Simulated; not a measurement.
**Geometry relaxation, with input and output: SbPH6**

- system: SbPH6, SMILES P.[SbH3]
- method: RKS PBE-D4/def2-SVP

Figures and captions count atoms from 1; the log counts them from 0 in places.

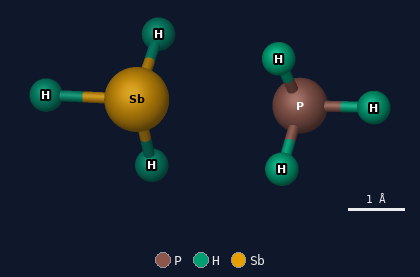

**Figure 1.** The starting structure (ball-and-stick view, seen at a tilt). Sticks mark near contacts. Bond lengths as drawn: H–P 1.39 Å and H–Sb 1.67 to 1.70 Å.

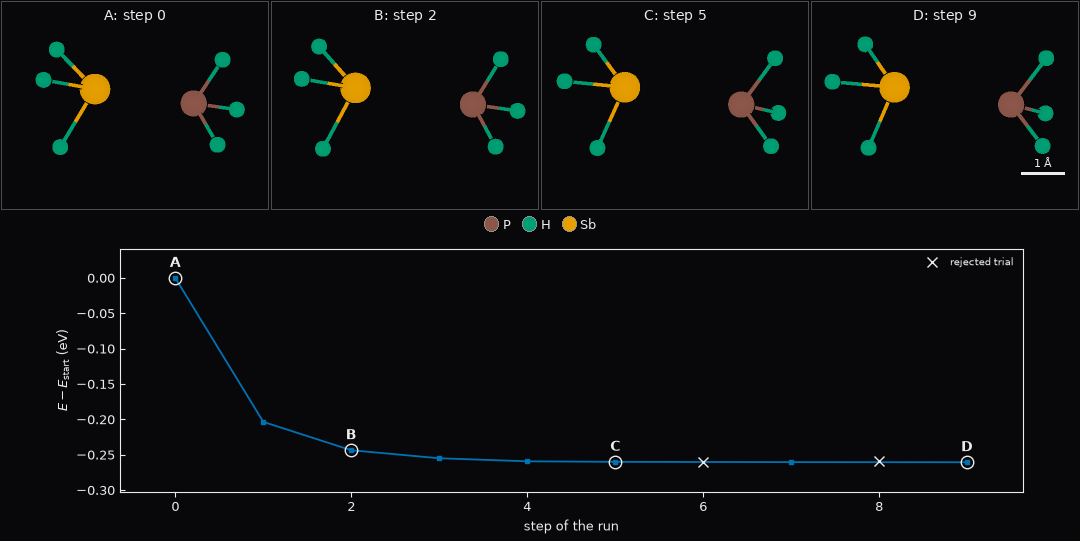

**Figure 2.** Frames of the relaxation (ball-and-stick view, seen at a tilt) above the curves, on which the letters mark them (the first geometry is step 0 here and step 1 in the log).

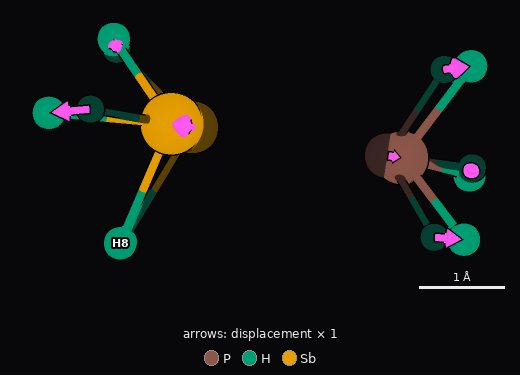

**Figure 3.** Start (faint) and end (solid) with the displacements as pink arrows, at true length (ball-and-stick view, seen at a tilt). The two geometries are laid on each other by the best rigid fit. The energy falls by 0.261 eV in 9 geometry steps. Largest force component: 1.2 eV/Å at the start, 0.023 eV/Å at the end. The line search rejected the trial steps at points 6, 8 (counted from 0) and went back. The atom that moves furthest after the best rigid fit is H7 (0.50 Å). Largest moves by element: H 0.50 Å, Sb 0.37 Å, P 0.18 Å. Among the contacts that change: Sb5–H6 1.672 → 1.731 Å, Sb5–H8 1.675 → 1.732 Å, P1–H2 1.392 → 1.443 Å, Sb5–H7 1.699 → 1.743 Å. (Atoms are counted from 1 in the order of the input.)

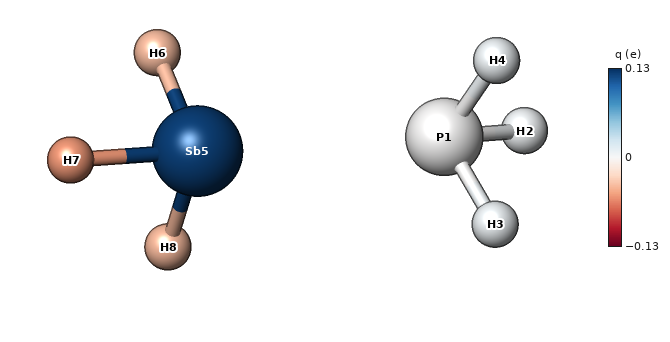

**Figure 4.** Mulliken charges, as the colour of each atom (ball-and-stick view, seen at a tilt; atoms are numbered from 1 in the order of the input; Mulliken charges depend strongly on the basis). By element: P 0.00, H −0.06 to +0.01 and Sb +0.12 e.

These pictures come from the run below.

**Input**
```yaml
crystal:
  periodic: [false, false, false]
  atoms:
    - {symbol: P, position_ang: [0.277700, 0.321600, -1.568900]}
    - {symbol: H, position_ang: [0.500500, 0.677200, -2.896300]}
    - {symbol: H, position_ang: [-0.888300, -0.353800, -1.893500]}
    - {symbol: H, position_ang: [1.050000, -0.822900, -1.690400]}
    - {symbol: Sb, position_ang: [-0.190500, -0.403600, 1.425700]}
    - {symbol: H, position_ang: [1.004600, 0.650000, 1.933400]}
    - {symbol: H, position_ang: [-0.431800, -0.879100, 3.038700]}
    - {symbol: H, position_ang: [-1.322300, 0.810600, 1.651300]}
basis:
  gaussian: {orbitals: def2-SVP}
hamiltonian: {xc: pbe, dispersion: d4}
relax: {f_tol: 0.03, max_steps: 250}
```

Launch command:
```bash
dft run in.yaml --threads 4 --pin off --events-out ev --progress --plain --max-ram 9574MiB
```

**The program's output**
```
Functional definition: PBE
  name "PBE"
  cite "Perdew, Burke & Ernzerhof, Phys. Rev. Lett. 77, 3865 (1996) doi:10.1103/PhysRevLett.77.3865"
  parent pbe
  parameter kappa = 0.804
  parameter beta = 0.06672455060314922
  exchange = pbe_x(kappa = kappa, mu = beta*pi^2/3)
  correlation = pbe_c(beta = beta)
871 factors; their error is unknown
mean field evaluation 1: about -15913.6888 eV, gradient 1.6e1 eV
mean field evaluation 2: about -15914.1061 eV, gradient 1.3e1 eV
mean field evaluation 4: about -15914.7821 eV, gradient 8.1e-1 eV
mean field evaluation 8: about -15914.7726 eV, gradient 5.0e-3 eV
mean field -15914.77264404 eV, -584.8571072480 hartree, gradient 6.4e-5 eV, S^2 0.000000; 0 other end points of the search recorded, 0 dependent functions left out
the calculation of the forces begins
reference -15914.77267899 eV, -584.8571085327 hartree; 22, 22 occupied and 52, 52 virtual orbitals, 871 factors
relax step   1: F+E_penalty+E_count = -15914.92157954 eV  Δ(F+E_penalty+E_count) = +0.000e0 eV  max|allowed force component| = 1.193e0 eV/Å  Δτ_max = 0.0000 Å  (22 SCF iters, accepted)
these checks for a lower state are left out or cut short: starts, cluster_reference, orbital_swaps, neighbouring_geometries, increment
871 factors; their error is unknown
mean field evaluation 16: about -15914.9846 eV, gradient 1.4e-1 eV
mean field -15914.98479302 eV, -584.8649035793 hartree, gradient 6.5e-6 eV, S^2 0.000000; 0 other end points of the search recorded, 0 dependent functions left out
the calculation of the forces begins
reference -15914.98482894 eV, -584.8649048994 hartree; 22, 22 occupied and 52, 52 virtual orbitals, 871 factors
relax step   2: F+E_penalty+E_count = -15915.12505931 eV  Δ(F+E_penalty+E_count) = -2.035e-1 eV  max|allowed force component| = 5.624e-1 eV/Å  Δτ_max = 0.1944 Å  (26 SCF iters, accepted)
these checks for a lower state are left out or cut short: starts, cluster_reference, orbital_swaps, neighbouring_geometries, increment
871 factors; their error is unknown
mean field -15915.03555034 eV, -584.8667688765 hartree, gradient 6.1e-6 eV, S^2 0.000000; 0 other end points of the search recorded, 0 dependent functions left out
the calculation of the forces begins
reference -15915.03558697 eV, -584.8667702227 hartree; 22, 22 occupied and 52, 52 virtual orbitals, 871 factors
relax step   3: F+E_penalty+E_count = -15915.16515431 eV  Δ(F+E_penalty+E_count) = -4.010e-2 eV  max|allowed force component| = 4.825e-1 eV/Å  Δτ_max = 0.1870 Å  (25 SCF iters, accepted)
these checks for a lower state are left out or cut short: starts, cluster_reference, orbital_swaps, neighbouring_geometries, increment
871 factors; their error is unknown
mean field evaluation 32: about -15915.0460 eV, gradient 1.6e-4 eV
mean field -15915.04604201 eV, -584.8671544381 hartree, gradient 5.7e-6 eV, S^2 0.000000; 0 other end points of the search recorded, 0 dependent functions left out
the calculation of the forces begins
reference -15915.04607884 eV, -584.8671557916 hartree; 22, 22 occupied and 52, 52 virtual orbitals, 871 factors
relax step   4: F+E_penalty+E_count = -15915.17647845 eV  Δ(F+E_penalty+E_count) = -1.132e-2 eV  max|allowed force component| = 2.375e-1 eV/Å  Δτ_max = 0.1264 Å  (25 SCF iters, accepted)
these checks for a lower state are left out or cut short: starts, cluster_reference, orbital_swaps, neighbouring_geometries, increment
871 factors; their error is unknown
mean field -15915.05084668 eV, -584.8673310065 hartree, gradient 2.2e-5 eV, S^2 0.000000; 0 other end points of the search recorded, 0 dependent functions left out
the calculation of the forces begins
reference -15915.05088367 eV, -584.8673323658 hartree; 22, 22 occupied and 52, 52 virtual orbitals, 871 factors
relax step   5: F+E_penalty+E_count = -15915.18079373 eV  Δ(F+E_penalty+E_count) = -4.315e-3 eV  max|allowed force component| = 4.345e-2 eV/Å  Δτ_max = 0.1114 Å  (25 SCF iters, accepted)
these checks for a lower state are left out or cut short: starts, cluster_reference, orbital_swaps, neighbouring_geometries, increment
871 factors; their error is unknown
mean field -15915.05164266 eV, -584.8673602585 hartree, gradient 1.5e-5 eV, S^2 0.000000; 0 other end points of the search recorded, 0 dependent functions left out
the calculation of the forces begins
reference -15915.05167960 eV, -584.8673616157 hartree; 22, 22 occupied and 52, 52 virtual orbitals, 871 factors
relax step   6: F+E_penalty+E_count = -15915.18155535 eV  Δ(F+E_penalty+E_count) = -7.616e-4 eV  max|allowed force component| = 1.613e-2 eV/Å  Δτ_max = 0.0502 Å  (25 SCF iters, accepted)
these checks for a lower state are left out or cut short: starts, cluster_reference, orbital_swaps, neighbouring_geometries, increment
871 factors; their error is unknown
mean field -15915.05150052 eV, -584.8673550348 hartree, gradient 2.5e-5 eV, S^2 0.000000; 0 other end points of the search recorded, 0 dependent functions left out
the calculation of the forces begins
reference -15915.05153724 eV, -584.8673563842 hartree; 22, 22 occupied and 52, 52 virtual orbitals, 871 factors
relax step   7: F+E_penalty+E_count = -15915.18142690 eV  Δ(F+E_penalty+E_count) = +1.285e-4 eV  max|allowed force component| = 1.138e-1 eV/Å  Δτ_max = 0.1100 Å  (24 SCF iters, rejected (line search))
these checks for a lower state are left out or cut short: starts, cluster_reference, orbital_swaps, neighbouring_geometries, increment
871 factors; their error is unknown
mean field -15915.05192303 eV, -584.8673705616 hartree, gradient 1.5e-5 eV, S^2 0.000000; 0 other end points of the search recorded, 0 dependent functions left out
the calculation of the forces begins
reference -15915.05195986 eV, -584.8673719151 hartree; 22, 22 occupied and 52, 52 virtual orbitals, 871 factors
relax step   8: F+E_penalty+E_count = -15915.18192737 eV  Δ(F+E_penalty+E_count) = -3.720e-4 eV  max|allowed force component| = 3.178e-2 eV/Å  Δτ_max = 0.0526 Å  (25 SCF iters, accepted)
these checks for a lower state are left out or cut short: starts, cluster_reference, orbital_swaps, neighbouring_geometries, increment
871 factors; their error is unknown
mean field evaluation 64: about -15915.0624 eV, gradient 1.8e-2 eV
mean field -15915.05077598 eV, -584.8673284083 hartree, gradient 1.6e-5 eV, S^2 0.000000; 0 other end points of the search recorded, 0 dependent functions left out
the calculation of the forces begins
reference -15915.05081263 eV, -584.8673297554 hartree; 22, 22 occupied and 52, 52 virtual orbitals, 871 factors
relax step   9: F+E_penalty+E_count = -15915.18055459 eV  Δ(F+E_penalty+E_count) = +1.373e-3 eV  max|allowed force component| = 1.218e-1 eV/Å  Δτ_max = 0.0694 Å  (25 SCF iters, rejected (line search))
these checks for a lower state are left out or cut short: starts, cluster_reference, orbital_swaps, neighbouring_geometries, increment
871 factors; their error is unknown
mean field -15915.05226642 eV, -584.8673831810 hartree, gradient 1.9e-5 eV, S^2 0.000000; 0 other end points of the search recorded, 0 dependent functions left out
the calculation of the forces begins
reference -15915.05230321 eV, -584.8673845332 hartree; 22, 22 occupied and 52, 52 virtual orbitals, 871 factors
relax step  10: F+E_penalty+E_count = -15915.18210446 eV  Δ(F+E_penalty+E_count) = -1.771e-4 eV  max|allowed force component| = 2.280e-2 eV/Å  Δτ_max = 0.0165 Å  (24 SCF iters, accepted)
871 factors; their error is unknown
mean field -15915.05226642 eV, -584.8673831810 hartree, gradient 1.9e-5 eV, S^2 0.000000; 1 other end points of the search recorded, 0 dependent functions left out
the calculation of the forces begins
reference -15915.05230321 eV, -584.8673845332 hartree; 22, 22 occupied and 52, 52 virtual orbitals, 871 factors
Total energy: -15915.18214126 eV, -584.8721559933 hartree
Atom 0 at     0.260440     0.248371    -1.726409 Å, force     0.006122    -0.005078    -0.022799 eV/Å
Atom 1 at     0.494494     0.914608    -2.984826 Å, force    -0.003654    -0.008963     0.018655 eV/Å
Atom 2 at    -0.881502    -0.466512    -2.234298 Å, force     0.004813     0.003753     0.000967 eV/Å
Atom 3 at     1.161375    -0.828705    -2.045796 Å, force    -0.007077     0.010368     0.002613 eV/Å
Atom 4 at    -0.254320    -0.532847     1.770095 Å, force    -0.001366     0.004575     0.012827 eV/Å
Atom 5 at     1.080128     0.537907     2.036058 Å, force    -0.003315    -0.003741    -0.001137 eV/Å
Atom 6 at    -0.509944    -0.678422     3.487808 Å, force     0.001780     0.003209    -0.012282 eV/Å
Atom 7 at    -1.350771     0.805601     1.697368 Å, force     0.002697    -0.004123     0.001154 eV/Å
Dipole moment:     0.017024    -0.095815    -0.286295 e Å
```

**Trajectory as extended XYZ (Å, eV, eV/Å), 10 frames, from step=1 to step=10**
```
8
Properties=species:S:1:pos:R:3:forces:R:3 step=1 energy=-15914.92158
P     0.2777    0.3216   -1.5689    0.1961   1.1927   0.9008
H     0.5005    0.6772   -2.8963    0.2167   0.4377  -1.1554
H    -0.8883   -0.3538   -1.8935   -1.0211  -0.5503  -0.1971
H     1.0500   -0.8229   -1.6904    0.6814  -0.9409  -0.0246
Sb   -0.1905   -0.4036    1.4257   -0.0624  -0.9356  -0.3161
H     1.0046    0.6500    1.9334    0.7020   0.4931   0.1654
H    -0.4318   -0.8791    3.0387   -0.0972  -0.2755   0.6562
H    -1.3223    0.8106    1.6513   -0.6155   0.5787  -0.0293
8
Properties=species:S:1:pos:R:3:forces:R:3 step=2 energy=-15915.12506
P     0.2950    0.3500   -1.6807    0.0474   0.4513   0.5624
H     0.5182    0.7025   -3.0402    0.0513   0.0460  -0.4377
H    -0.9107   -0.3522   -1.9411   -0.3178  -0.1794  -0.1571
H     1.0842   -0.8280   -1.7343    0.2336  -0.3034  -0.1048
Sb   -0.2130   -0.4364    1.5635    0.0158   0.1877   0.0230
H     1.0868    0.6656    1.9645   -0.2325  -0.1821   0.0511
H    -0.4575   -0.9484    3.2185    0.0099   0.1920  -0.0398
H    -1.4030    0.8469    1.6498    0.1924  -0.2120   0.1028
8
Properties=species:S:1:pos:R:3:forces:R:3 step=3 energy=-15915.16515
P     0.3115    0.3471   -1.8240    0.0453   0.4160   0.4825
H     0.5333    0.6968   -3.1884    0.0461   0.0596  -0.3204
H    -0.8918   -0.3543   -2.1087   -0.2909  -0.1837  -0.1032
H     1.1063   -0.8286   -1.9029    0.1962  -0.2958  -0.0558
Sb   -0.2271   -0.4390    1.6943   -0.0044  -0.1187  -0.0824
H     1.0367    0.6449    2.1414    0.0690   0.0550   0.0302
H    -0.4722   -0.8885    3.3533   -0.0051   0.0060   0.0422
H    -1.3968    0.8216    1.8350   -0.0561   0.0616   0.0069
8
Properties=species:S:1:pos:R:3:forces:R:3 step=4 energy=-15915.17648
P     0.2885    0.3015   -1.7647   -0.0120  -0.1366  -0.2375
H     0.5260    0.7938   -3.1076   -0.0153  -0.0149   0.1229
H    -0.8988   -0.4143   -2.1757    0.0809   0.0679   0.0586
H     1.1250   -0.8580   -1.9780   -0.0511   0.0990   0.0438
Sb   -0.2251   -0.4518    1.7064   -0.0028   0.0026   0.0155
H     1.0543    0.6347    2.1349   -0.0061  -0.0130  -0.0118
H    -0.4876   -0.8402    3.3817   -0.0023   0.0060   0.0212
H    -1.3825    0.8343    1.8031    0.0087  -0.0110  -0.0127
8
Properties=species:S:1:pos:R:3:forces:R:3 step=5 energy=-15915.18079
P     0.2767    0.2980   -1.7561   -0.0006   0.0009   0.0098
H     0.5063    0.8367   -3.0743    0.0000   0.0043   0.0056
H    -0.8907   -0.4299   -2.1791   -0.0020  -0.0056  -0.0060
H     1.1445   -0.8269   -1.9858    0.0015  -0.0043  -0.0064
Sb   -0.2393   -0.5107    1.7407    0.0010   0.0434  -0.0024
H     1.0699    0.5727    2.0777   -0.0088  -0.0131  -0.0088
H    -0.5051   -0.7489    3.4431   -0.0023  -0.0098   0.0162
H    -1.3624    0.8091    1.7339    0.0111  -0.0158  -0.0079
8
Properties=species:S:1:pos:R:3:forces:R:3 step=6 energy=-15915.18155
P     0.2705    0.2749   -1.7438   -0.0038  -0.0074   0.0137
H     0.5027    0.8693   -3.0364    0.0022   0.0074  -0.0093
H    -0.8874   -0.4463   -2.2035   -0.0003  -0.0002  -0.0016
H     1.1500   -0.8320   -2.0138    0.0016   0.0005  -0.0016
Sb   -0.2441   -0.5128    1.7513    0.0018  -0.0048  -0.0161
H     1.0740    0.5646    2.0652   -0.0010  -0.0003   0.0002
H    -0.5068   -0.7292    3.4578   -0.0017   0.0043   0.0138
H    -1.3591    0.8115    1.7232    0.0013   0.0005   0.0010
8
Properties=species:S:1:pos:R:3:forces:R:3 step=7 energy=-15915.18143 accepted=F
P     0.2547    0.2324   -1.7158    0.0350  -0.0309  -0.1138
H     0.4896    0.9423   -2.9551   -0.0241  -0.0606   0.0851
H    -0.8789   -0.4810   -2.2488    0.0249   0.0334   0.0069
H     1.1663   -0.8303   -2.0654   -0.0347   0.0596   0.0187
Sb   -0.2566   -0.5405    1.7777   -0.0107   0.0290   0.0560
H     1.0843    0.5291    2.0236   -0.0144  -0.0189   0.0031
H    -0.5155   -0.6580    3.5014    0.0136   0.0114  -0.0596
H    -1.3439    0.8060    1.6823    0.0102  -0.0230   0.0037
8
Properties=species:S:1:pos:R:3:forces:R:3 step=8 energy=-15915.18193
P     0.2629    0.2543   -1.7291    0.0059  -0.0076  -0.0318
H     0.4966    0.9034   -2.9968   -0.0031  -0.0083   0.0221
H    -0.8839   -0.4611   -2.2257    0.0091   0.0039   0.0040
H     1.1584   -0.8308   -2.0375   -0.0115   0.0133   0.0039
Sb   -0.2511   -0.5260    1.7615    0.0010  -0.0005   0.0259
H     1.0799    0.5441    2.0470   -0.0074   0.0025  -0.0113
H    -0.5073   -0.6905    3.4773   -0.0039  -0.0035  -0.0120
H    -1.3556    0.8066    1.7034    0.0098   0.0002  -0.0008
8
Properties=species:S:1:pos:R:3:forces:R:3 step=9 energy=-15915.18056 accepted=F
P     0.2526    0.2285   -1.7116    0.0318  -0.0127  -0.1218
H     0.4871    0.9487   -2.9452   -0.0204  -0.0562   0.0940
H    -0.8773   -0.4820   -2.2555    0.0264   0.0207   0.0104
H     1.1710   -0.8253   -2.0682   -0.0372   0.0463   0.0159
Sb   -0.2598   -0.5511    1.7894   -0.0175   0.0642   0.0238
H     1.0832    0.5253    2.0008   -0.0176  -0.0471   0.0341
H    -0.5217   -0.6485    3.5144    0.0354   0.0299  -0.0633
H    -1.3352    0.8045    1.6758   -0.0010  -0.0452   0.0069
8
Properties=species:S:1:pos:R:3:forces:R:3 step=10 energy=-15915.18210
P     0.2604    0.2484   -1.7264    0.0061  -0.0051  -0.0228
H     0.4945    0.9146   -2.9848   -0.0037  -0.0090   0.0187
H    -0.8815   -0.4665   -2.2343    0.0048   0.0038   0.0010
H     1.1614   -0.8287   -2.0458   -0.0071   0.0104   0.0026
Sb   -0.2543   -0.5328    1.7701   -0.0014   0.0046   0.0128
H     1.0801    0.5379    2.0361   -0.0033  -0.0037  -0.0011
H    -0.5099   -0.6784    3.4878    0.0018   0.0032  -0.0123
H    -1.3508    0.8056    1.6974    0.0027  -0.0041   0.0012
```

**Summary**

- outcome: converged
- total energy: −15915.1821 eV
- mean-field energy: −15915.0523 eV
- dispersion energy: −0.1298 eV
- SCF solution under orbital rotations: stable
- largest force (length of the vector) at the end: 0.024 eV/Å
- dipole moment: 1.45 D
- hardware: 4 threads of Arm Neoverse V1, 23 GiB of memory available, shared host
- wall time: 6 s (CPU time 19 s)
- peak memory: 0.14 GiB
